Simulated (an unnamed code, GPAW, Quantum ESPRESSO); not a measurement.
# The valence band of ZnO as photoemission sees it, part 5 of 8

What would valence photoemission of ZnO look like, and what sets its shape?

What experiments report for this system:
- Band energy, valence band maximum binding energy from linear extrapolation of XPS edge: 3.2 eV (XPS valence band; commercial powder drop-cast on glass; linear extrapolation of XPS edge; depends on Fermi level position and C 1s charge calibration). “XPS valence band observable light-responsive system for photocatalytic acid Red114 dye decomposition using a ZnO–Cu2O heterojunction”, 2024, pmc:11108845.
- Band energy, near-band-edge free-exciton emission peak: 3.34 eV (photoluminescence, 325 nm excitation; undoped bulk ZnO reference; 300 K; room-temperature free-exciton emission peak, not the band gap; undoped reference sample, not shown to be a bulk crystal). “Structural and Optical Characteristics of Highly UV-Blue Luminescent ZnNiO Nanoparticles Prepared by Sol–Gel Method”, 2020, pmc:7079612.
- Band energy, Zn 3d peak, binding energy below the Fermi level (EF from Au foil, some ambiguity as sample is insulating): 11 eV (valence-band photoemission; sintered polycrystalline bulk, scraped in situ; similar spectrum for 10% Co doping; 300 K; Fermi-level reference ambiguous because sample is insulating; one value quoted jointly for ZnO and Zn0.9Co0.1O; semicore photoemission peak). “Electronic structures of Zn1-xCoxO using photoemission and x-ray absorption spectroscopy”, 2003, arxiv:cond-mat/0307524.

unnamed code, Quantum ESPRESSO 7.5 and GPAW 26.7.0; DFT, LDA, plane-wave PAW, default files, scalar-relativistic (the session's first sound run).

So far, gap on the path (eV): step 2 (self-consistent run, DOS and bands) 0.736.

### 6. Projected DOS and spectra

Level of this step: DFT, LDA, plane waves, ultrasoft GBRV pseudopotentials, scalar-relativistic (Quantum ESPRESSO).

projwfc.x splits the states by atom and shell, which the spectra need, since each shell has its own cross section.

Input file projwfc.in:

```
&projwfc
  prefix = 'pes'
  outdir = './tmp'
  filpdos = 'pes'
  ngauss = 0
  degauss = 0.00735
  DeltaE = 0.05
  Emin = -19.24
  Emax = 20.76
/
```

The run is started by

```bash
$ OMP_NUM_THREADS=1 mpirun -n 4 projwfc.x -nk 4 -in projwfc.in > projwfc.out
```

The log of the run:

```text
[banner, memory and clock lines left out]
Program PROJWFC v.7.5 starts

          URL

     ./tmp/pes.save/

     IMPORTANT: XC functional enforced from input :
     Exchange-correlation= PZ
                           (   1   1   0   0   0   0   0)
     Any further DFT definition will be discarded
     Please, verify this is what you really want

     G-vector sticks info

     Check: negative core charge=   -0.000003

     Gaussian broadening (read from input): ngauss,degauss=   0    0.007350

     Calling projwave ....

  Problem Sizes
  natomwfc =           34
  nbnd     =           38
  nkstot   =           95
  npwx     =         1387
  nkb      =           62

     Atomic states used for projection
     (read from pseudopotential files):

     state #   1: atom   1 (Zn ), wfc  1 (l=0 m= 1)
     state #   2: atom   1 (Zn ), wfc  2 (l=1 m= 1)
     state #   3: atom   1 (Zn ), wfc  2 (l=1 m= 2)
     state #   4: atom   1 (Zn ), wfc  2 (l=1 m= 3)
     state #   5: atom   1 (Zn ), wfc  3 (l=2 m= 1)
     state #   6: atom   1 (Zn ), wfc  3 (l=2 m= 2)
     state #   7: atom   1 (Zn ), wfc  3 (l=2 m= 3)
     state #   8: atom   1 (Zn ), wfc  3 (l=2 m= 4)
     state #   9: atom   1 (Zn ), wfc  3 (l=2 m= 5)
     state #  10: atom   1 (Zn ), wfc  4 (l=0 m= 1)
     state #  11: atom   1 (Zn ), wfc  5 (l=1 m= 1)
     state #  12: atom   1 (Zn ), wfc  5 (l=1 m= 2)
     state #  13: atom   1 (Zn ), wfc  5 (l=1 m= 3)
     state #  14: atom   2 (Zn ), wfc  1 (l=0 m= 1)
     state #  15: atom   2 (Zn ), wfc  2 (l=1 m= 1)
     state #  16: atom   2 (Zn ), wfc  2 (l=1 m= 2)
     state #  17: atom   2 (Zn ), wfc  2 (l=1 m= 3)
     state #  18: atom   2 (Zn ), wfc  3 (l=2 m= 1)
     state #  19: atom   2 (Zn ), wfc  3 (l=2 m= 2)
     state #  20: atom   2 (Zn ), wfc  3 (l=2 m= 3)
     state #  21: atom   2 (Zn ), wfc  3 (l=2 m= 4)
     state #  22: atom   2 (Zn ), wfc  3 (l=2 m= 5)
     state #  23: atom   2 (Zn ), wfc  4 (l=0 m= 1)
     state #  24: atom   2 (Zn ), wfc  5 (l=1 m= 1)
     state #  25: atom   2 (Zn ), wfc  5 (l=1 m= 2)
     state #  26: atom   2 (Zn ), wfc  5 (l=1 m= 3)
     state #  27: atom   3 (O  ), wfc  1 (l=0 m= 1)
     state #  28: atom   3 (O  ), wfc  2 (l=1 m= 1)
     state #  29: atom   3 (O  ), wfc  2 (l=1 m= 2)
     state #  30: atom   3 (O  ), wfc  2 (l=1 m= 3)
     state #  31: atom   4 (O  ), wfc  1 (l=0 m= 1)
     state #  32: atom   4 (O  ), wfc  2 (l=1 m= 1)
     state #  33: atom   4 (O  ), wfc  2 (l=1 m= 2)
     state #  34: atom   4 (O  ), wfc  2 (l=1 m= 3)

 k =   0.0000000000  0.0000000000  0.0000000000
==== e(   1) =  -114.23172 eV ====
     psi = 0.497*[#   1]+0.497*[#  14]+0.002*[#  10]+0.002*[#  23]
    |psi|^2 = 1.000
==== e(   2) =  -114.23153 eV ====
     psi = 0.498*[#   1]+0.498*[#  14]+0.002*[#  28]+0.002*[#  32]
    |psi|^2 = 1.000
==== e(   3) =   -68.89306 eV ====
     psi = 0.499*[#   2]+0.499*[#  15]
    |psi|^2 = 1.000
==== e(   4) =   -68.88985 eV ====
     psi = 0.499*[#   2]+0.499*[#  15]
    |psi|^2 = 1.000
==== e(   5) =   -68.88892 eV ====
     psi = 0.250*[#   3]+0.250*[#   4]+0.250*[#  16]+0.250*[#  17]
    |psi|^2 = 1.000
==== e(   6) =   -68.88892 eV ====
     psi = 0.250*[#   3]+0.250*[#   4]+0.250*[#  16]+0.250*[#  17]
    |psi|^2 = 1.000
==== e(   7) =   -68.88828 eV ====
     psi = 0.250*[#   3]+0.250*[#   4]+0.250*[#  16]+0.250*[#  17]
    |psi|^2 = 1.000
==== e(   8) =   -68.88828 eV ====
     psi = 0.250*[#   3]+0.250*[#   4]+0.250*[#  16]+0.250*[#  17]
    |psi|^2 = 1.000
==== e(   9) =    -9.40771 eV ====
     psi = 0.340*[#  27]+0.340*[#  31]+0.158*[#  10]+0.158*[#  23]+0.001*[#   1]
          +0.001*[#  14]
    |psi|^2 = 0.998
==== e(  10) =    -8.61951 eV ====
     psi = 0.396*[#  27]+0.396*[#  31]+0.053*[#  11]+0.053*[#  24]+0.032*[#  10]
          +0.032*[#  23]+0.018*[#   5]+0.018*[#  18]
    |psi|^2 = 0.999
==== e(  11) =     2.59883 eV ====
     psi = 0.139*[#   8]+0.139*[#   9]+0.139*[#  21]+0.139*[#  22]+0.056*[#  29]
          +0.056*[#  30]+0.056*[#  33]+0.056*[#  34]+0.055*[#   6]+0.055*[#   7]
          +0.055*[#  19]+0.055*[#  20]
    |psi|^2 = 1.000
==== e(  12) =     2.59883 eV ====
     psi = 0.139*[#   8]+0.139*[#   9]+0.139*[#  21]+0.139*[#  22]+0.056*[#  29]
          +0.056*[#  30]+0.056*[#  33]+0.056*[#  34]+0.055*[#   6]+0.055*[#   7]
          +0.055*[#  19]+0.055*[#  20]
    |psi|^2 = 1.000
==== e(  13) =     2.63716 eV ====
     psi = 0.394*[#   5]+0.394*[#  18]+0.106*[#  28]+0.106*[#  32]
    |psi|^2 = 1.000
==== e(  14) =     2.67518 eV ====
     psi = 0.283*[#  28]+0.283*[#  32]+0.101*[#  11]+0.101*[#  24]+0.077*[#  10]
          +0.077*[#  23]+0.037*[#   5]+0.037*[#  18]
    |psi|^2 = 0.998
==== e(  15) =     2.79520 eV ====
     psi = 0.189*[#   8]+0.189*[#   9]+0.189*[#  21]+0.189*[#  22]+0.053*[#  29]
          +0.053*[#  30]+0.053*[#  33]+0.053*[#  34]+0.006*[#   6]+0.006*[#   7]
          +0.006*[#  19]+0.006*[#  20]+0.002*[#  12]+0.002*[#  13]+0.002*[#  25]
          +0.002*[#  26]
    |psi|^2 = 1.000
==== e(  16) =     2.79520 eV ====
     psi = 0.189*[#   8]+0.189*[#   9]+0.189*[#  21]+0.189*[#  22]+0.053*[#  29]
          +0.053*[#  30]+0.053*[#  33]+0.053*[#  34]+0.006*[#   6]+0.006*[#   7]
          +0.006*[#  19]+0.006*[#  20]+0.002*[#  12]+0.002*[#  13]+0.002*[#  25]
          +0.002*[#  26]
    |psi|^2 = 1.000
[...]
psi = 0.177*[#   6]+0.177*[#   7]+0.177*[#  19]+0.177*[#  20]+0.072*[#   8]
          +0.072*[#   9]+0.072*[#  21]+0.072*[#  22]
[...]
psi = 0.177*[#   6]+0.177*[#   7]+0.177*[#  19]+0.177*[#  20]+0.072*[#   8]
          +0.072*[#   9]+0.072*[#  21]+0.072*[#  22]
[...]
psi = 0.243*[#   6]+0.243*[#   7]+0.243*[#  19]+0.243*[#  20]+0.007*[#   8]
          +0.007*[#   9]+0.007*[#  21]+0.007*[#  22]
[...]
psi = 0.243*[#   6]+0.243*[#   7]+0.243*[#  19]+0.243*[#  20]+0.007*[#   8]
          +0.007*[#   9]+0.007*[#  21]+0.007*[#  22]
[...]
psi = 0.442*[#   5]+0.442*[#  18]+0.033*[#  28]+0.033*[#  32]+0.014*[#  10]
          +0.014*[#  23]+0.010*[#  27]+0.010*[#  31]
[...]
psi = 0.180*[#  29]+0.180*[#  30]+0.180*[#  33]+0.180*[#  34]+0.054*[#   8]
          +0.054*[#   9]+0.054*[#  21]+0.054*[#  22]+0.013*[#  12]+0.013*[#  13]
          +0.013*[#  25]+0.013*[#  26]+0.002*[#   6]+0.002*[#   7]+0.002*[#  19]
          +0.002*[#  20]
[...]
psi = 0.180*[#  29]+0.180*[#  30]+0.180*[#  33]+0.180*[#  34]+0.054*[#   8]
          +0.054*[#   9]+0.054*[#  21]+0.054*[#  22]+0.013*[#  12]+0.013*[#  13]
          +0.013*[#  25]+0.013*[#  26]+0.002*[#   6]+0.002*[#   7]+0.002*[#  19]
          +0.002*[#  20]
[...]
psi = 0.499*[#   2]+0.499*[#  15]
[...]
psi = 0.500*[#   2]+0.500*[#  15]
[...]
+0.001*[#   1]+0.001*[#  14]
[...]
+0.044*[#  19]+0.044*[#  20]
[...]
+0.044*[#  19]+0.044*[#  20]
[...]
k =   0.0000000000  0.0000000000 -0.3120908218
[...]
psi = 0.499*[#   2]+0.499*[#  15]
[...]
psi = 0.499*[#   2]+0.499*[#  15]
[...]
k =   0.0000000000  0.0962250449  0.0000000000
[...]
psi = 0.499*[#   2]+0.499*[#  15]
[...]
psi = 0.499*[#   2]+0.499*[#  15]
[...]
+0.002*[#  12]+0.002*[#  13]+0.002*[#  25]+0.002*[#  26]
[...]
+0.001*[#  12]+0.001*[#  13]+0.001*[#  25]+0.001*[#  26]
[...]
+0.003*[#  10]+0.003*[#  23]+0.002*[#  11]+0.002*[#  24]
[...]
+0.006*[#  25]+0.006*[#  26]+0.002*[#   5]+0.002*[#  18]
[...]
+0.011*[#  33]+0.011*[#  34]+0.004*[#  27]+0.004*[#  31]
[...]
k =   0.0000000000  0.0962250449  0.0780227055
[...]
psi = 0.499*[#   2]+0.499*[#  15]
[...]
psi = 0.497*[#   2]+0.497*[#  15]
[...]
+0.001*[#  12]+0.001*[#  13]+0.001*[#  25]+0.001*[#  26]
[...]
+0.001*[#  12]+0.001*[#  13]+0.001*[#  25]+0.001*[#  26]
[...]
+0.004*[#  28]+0.004*[#  32]+0.001*[#  10]+0.001*[#  23]
[...]
+0.004*[#   6]+0.004*[#   7]+0.004*[#  19]+0.004*[#  20]
[...]
+0.002*[#   1]+0.002*[#  14]+0.002*[#  11]+0.002*[#  24]
[...]
k =   0.0000000000  0.0962250449  0.1560454109
[...]
psi = 0.498*[#   2]+0.498*[#  15]
[...]
+0.002*[#   1]+0.002*[#  14]+0.001*[#   5]+0.001*[#  18]
[...]
+0.001*[#  12]+0.001*[#  13]+0.001*[#  25]+0.001*[#  26]
[...]
+0.001*[#  28]+0.001*[#  32]
[...]
+0.001*[#  12]+0.001*[#  13]+0.001*[#  25]+0.001*[#  26]
[...]
+0.004*[#  33]+0.004*[#  34]+0.004*[#   1]+0.004*[#  14]
[...]
k =   0.0000000000  0.0962250449  0.2340681164
[...]
+0.003*[#   5]+0.003*[#  18]+0.002*[#   1]+0.002*[#  14]
[...]
+0.004*[#  25]+0.004*[#  26]+0.001*[#   1]+0.001*[#  14]
[...]
+0.048*[#  19]+0.048*[#  20]
[...]
k =   0.0000000000  0.0962250449 -0.3120908218
[...]
psi = 0.485*[#   1]+0.485*[#  14]+0.012*[#  11]+0.012*[#  24]
[...]
psi = 0.250*[#   3]+0.250*[#   4]+0.250*[#  16]+0.250*[#  17]
[...]
psi = 0.250*[#   3]+0.250*[#   4]+0.250*[#  16]+0.250*[#  17]
[...]
+0.007*[#  30]+0.007*[#  33]+0.007*[#  34]
[...]
+0.001*[#  30]+0.001*[#  33]+0.001*[#  34]
[...]
+0.001*[#  30]+0.001*[#  33]+0.001*[#  34]
[...]
k =   0.0000000000  0.1924500897  0.0000000000
[...]
psi = 0.497*[#   1]+0.497*[#  14]+0.001*[#  28]+0.001*[#  32]
[...]
psi = 0.499*[#   2]+0.499*[#  15]
[...]
psi = 0.499*[#   2]+0.499*[#  15]
[...]
psi = 0.249*[#   3]+0.249*[#   4]+0.249*[#  16]+0.249*[#  17]
[...]
psi = 0.250*[#   3]+0.250*[#   4]+0.250*[#  16]+0.250*[#  17]
[...]
psi = 0.250*[#   3]+0.250*[#   4]+0.250*[#  16]+0.250*[#  17]
[...]
psi = 0.250*[#   3]+0.250*[#   4]+0.250*[#  16]+0.250*[#  17]
[...]
+0.056*[#  33]+0.056*[#  34]
[...]
+0.098*[#   9]+0.098*[#  21]+0.098*[#  22]
[...]
+0.013*[#   9]+0.013*[#  21]+0.013*[#  22]
[...]
+0.001*[#  33]+0.001*[#  34]
[...]
|psi|^
[... cut ...]

[...]
+0.004*[#  34]+0.002*[#   5]+0.002*[#  18]
[...]
+0.005*[#  34]+0.001*[#   1]+0.001*[#  14]
[...]
psi = 0.008*[#  11]+0.008*[#  24]
[...]
k =   0.2500000000  0.5292377467  0.1560454109
[...]
psi = 0.497*[#   1]+0.497*[#  14]
[...]
+0.006*[#  25]+0.006*[#  26]+0.004*[#  11]+0.004*[#  24]
[...]
+0.012*[#  25]+0.012*[#  26]+0.004*[#  11]+0.004*[#  24]
[...]
+0.005*[#  25]+0.005*[#  26]+0.004*[#  11]+0.004*[#  24]
[...]
+0.004*[#  11]+0.004*[#  24]+0.003*[#  10]+0.003*[#  23]
[...]
+0.001*[#  12]+0.001*[#  13]+0.001*[#  25]+0.001*[#  26]
[...]
+0.001*[#  13]+0.001*[#  24]+0.001*[#  25]+0.001*[#  26]
[...]
+0.001*[#  28]+0.001*[#  32]
[...]
+0.007*[#   5]+0.007*[#  18]+0.002*[#  27]+0.002*[#  31]
[...]
+0.005*[#  25]+0.005*[#  26]
[...]
+0.001*[#   6]+0.001*[#   7]+0.001*[#  19]+0.001*[#  20]
[...]
+0.011*[#  34]+0.002*[#   5]+0.002*[#  18]
[...]
+0.003*[#  34]
[...]
+0.003*[#  34]
[...]
+0.001*[#  33]+0.001*[#  34]
[...]
+0.002*[#  26]+0.001*[#  29]+0.001*[#  30]+0.001*[#  33]+0.001*[#  34]

[...]
+0.002*[#  26]+0.001*[#  28]+0.001*[#  32]+0.001*[#  29]+0.001*[#  30]
          +0.001*[#  33]+0.001*[#  34]
[...]
k =   0.2500000000  0.5292377467  0.2340681164
[...]
psi = 0.496*[#   1]+0.496*[#  14]
[...]
psi = 0.497*[#   1]+0.497*[#  14]
[...]
==== e(   3) =   -68.89178 eV ====
     psi = 0.391*[#   2]+0.391*[#  15]+0.054*[#   3]+0.054*[#   4]+0.054*[#  16]
          +0.054*[#  17]
    |psi|^2 = 1.000
==== e(   4) =   -68.89161 eV ====
     psi = 0.376*[#   2]+0.376*[#  15]+0.062*[#   3]+0.062*[#   4]+0.062*[#  16]
          +0.062*[#  17]
    |psi|^2 = 1.000
==== e(   5) =   -68.89006 eV ====
     psi = 0.226*[#   3]+0.226*[#   4]+0.226*[#  16]+0.226*[#  17]+0.048*[#   2]
          +0.048*[#  15]
    |psi|^2 = 1.000
==== e(   6) =   -68.88986 eV ====
     psi = 0.207*[#   3]+0.207*[#   4]+0.207*[#  16]+0.207*[#  17]+0.085*[#   2]
          +0.085*[#  15]
    |psi|^2 = 1.000
==== e(   7) =   -68.88962 eV ====
     psi = 0.216*[#   3]+0.216*[#   4]+0.216*[#  16]+0.216*[#  17]+0.067*[#   2]
          +0.067*[#  15]
    |psi|^2 = 1.000
==== e(   8) =   -68.88948 eV ====
     psi = 0.234*[#   3]+0.234*[#   4]+0.234*[#  16]+0.234*[#  17]+0.032*[#   2]
          +0.032*[#  15]
    |psi|^2 = 1.000
==== e(   9) =    -8.52414 eV ====
     psi = 0.396*[#  27]+0.396*[#  31]+0.030*[#  12]+0.030*[#  13]+0.030*[#  25]
          +0.030*[#  26]+0.014*[#  11]+0.014*[#  24]+0.011*[#  10]+0.011*[#  23]
          +0.005*[#   8]+0.005*[#   9]+0.005*[#  21]+0.005*[#  22]+0.003*[#   5]
          +0.003*[#  18]+0.002*[#   6]+0.002*[#   7]+0.002*[#  19]+0.002*[#  20]

    |psi|^2 = 0.999
==== e(  10) =    -8.47363 eV ====
     psi = 0.403*[#  27]+0.403*[#  31]+0.027*[#  12]+0.027*[#  13]+0.027*[#  25]
          +0.027*[#  26]+0.017*[#  11]+0.017*[#  24]+0.006*[#  10]+0.006*[#  23]
          +0.005*[#   8]+0.005*[#   9]+0.005*[#  21]+0.005*[#  22]+0.004*[#   5]
          +0.004*[#  18]+0.002*[#   6]+0.002*[#   7]+0.002*[#  19]+0.002*[#  20]

    |psi|^2 = 1.000
==== e(  11) =     2.48039
```

Numbers from this step:

| Item | Value |
| --- | --- |
| gap from the DOS mesh | 0.744 eV |
| share of occupied states in no projected shell | 0.0011 of the occupied states in the window |

The DOS has structure finer than the step of the table below, so its rows give means over 2 eV, whole bins alone (the curve runs from -19.5 to 12.4 eV). Peaks (eV: height): total -16.9: 9.17, -5.5: 14.6, -4.5: 18.9, -1.3: 5.59; Zn 3d -5.5: 10.5, -4.5: 18.7; O 2p -6.0: 3.07, -5.5: 3.56, -1.8: 2.37, -1.3: 3.76; Zn 4p -16.9: 1.36, 8.5: 1.34, 10.5: 1.34, 11.0: 1.21; Zn 4s -6.1: 0.689, -3.8: 0.381, 8.4: 2.39.

The DOS by E, zero at the valence-band maximum; means over each step; values in states/eV/cell:

```csv
E (eV),total,Zn 3d,O 2p,Zn 4p,Zn 4s,O 2s
-18,0.950,0.0207,3.3e-4,0.173,0.0706,0.685
-16,1.05,0.0385,2.4e-4,0.156,0.0214,0.832
-14,0,0,0,0,0,0
-12,0,0,0,0,0,0
-10,0,0,0,0,0,0
-8,0,0,0,0,0,0
-6,5.75,3.77,1.58,0.207,0.185,0.00778
-4,5.77,4.94,0.550,0.0869,0.146,0.0440
-2,3.33,0.937,1.96,0.278,0.0927,0.0504
0,1.15,0.259,0.827,0.0480,0.00674,0.00363
2,0.114,0.00126,0.0298,0.0254,0.0307,0.0256
4,0.474,0.00154,0.116,0.162,0.0951,0.0929
6,1.08,0.00693,0.174,0.477,0.240,0.144
8,1.91,0.0122,0.360,0.710,0.673,0.0291
10,1.25,0.00510,0.123,0.699,0.270,0.0176
```

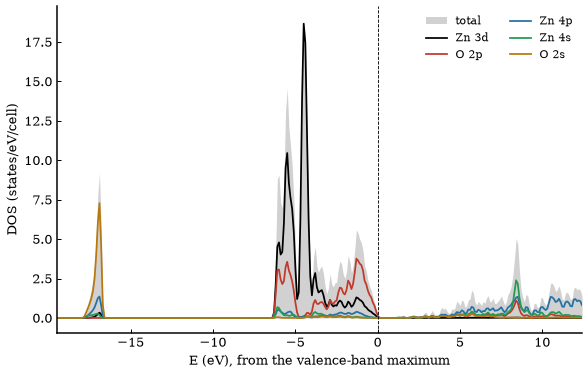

DOS against E.

(Part 5 of 8 ends here.)

[Logs are printed without paths, hosts, clocks, repeated set-up lines and the standing remarks that a program may print on its own settings, such as how far it seeks lower states.]

[Hosts, paths, dates, database ids (printed as entryN), source tags and the programs' standing remarks are cut or masked in the printed files.]

[Maps of the electrostatic potential energy from the unnamed code leave out the sawtooth potential of an applied field or a dipole correction, so their vacuum need not be flat; work functions include it.]

[Peak lists hold at most the 14 tallest peaks of each spectrum; further lines can be left out.]
